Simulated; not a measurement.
# HfS₂: electron bands

HfS₂ in the trigonal space group P3̄m1, with a = 3.640 Å and c = 6.056 Å. The bands below were calculated with the r²SCAN functional (a plane-wave cutoff of 500 eV and 9 × 9 × 6 k-points). Dots are the computed points. Zero is the top of the valence band.

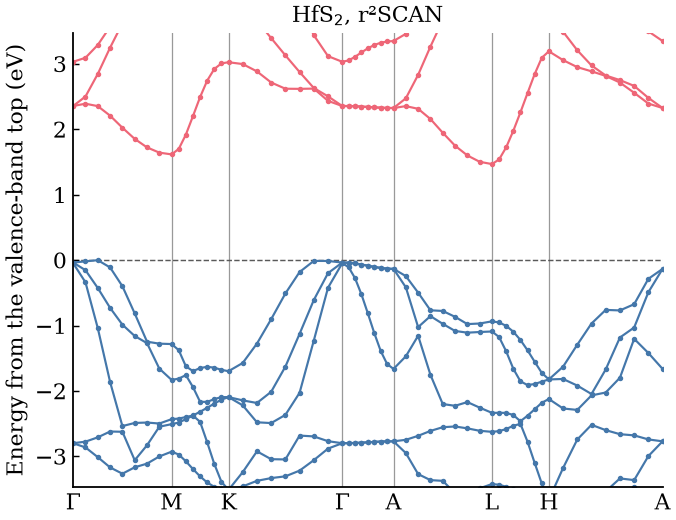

On the lines shown, the highest filled state is between Γ and M (about 25 % of the way from Γ), the lowest empty one at L. That makes an indirect gap of 1.47 eV. Vertical transitions start at 2.32 eV, between Γ and M (about 38 % of the way from Γ). Another maximum, between Γ and K (about 25 % of the way from Γ), lies only 11 meV lower. No spin–orbit coupling is included, which for Hf changes the bands noticeably.

| point | highest filled (eV) | lowest empty (eV) | difference (eV) |
| --- | --- | --- | --- |
| Γ | −0.04 | 2.36 | 2.39 |
| M | −1.28 | 1.62 | 2.90 |
| K | −1.70 | 3.03 | 4.72 |
| A | −0.13 | 2.33 | 2.46 |
| L | −0.94 | 1.47 | 2.40 |
| H | −1.82 | 3.19 | 5.02 |

Wall times of the underlying runs (r2SCAN, HfS2, 3 atoms, k-mesh 9×9×6, cutoff 500 eV), all on 4 threads of Arm Neoverse V2, shared host:

| run | dense mesh | wall time |
| --- | --- | --- |
| SCF | – | 3.5 s |
| SCF, dense-mesh levels and bands, from a saved state | 18×18×8 | 9.8 s |
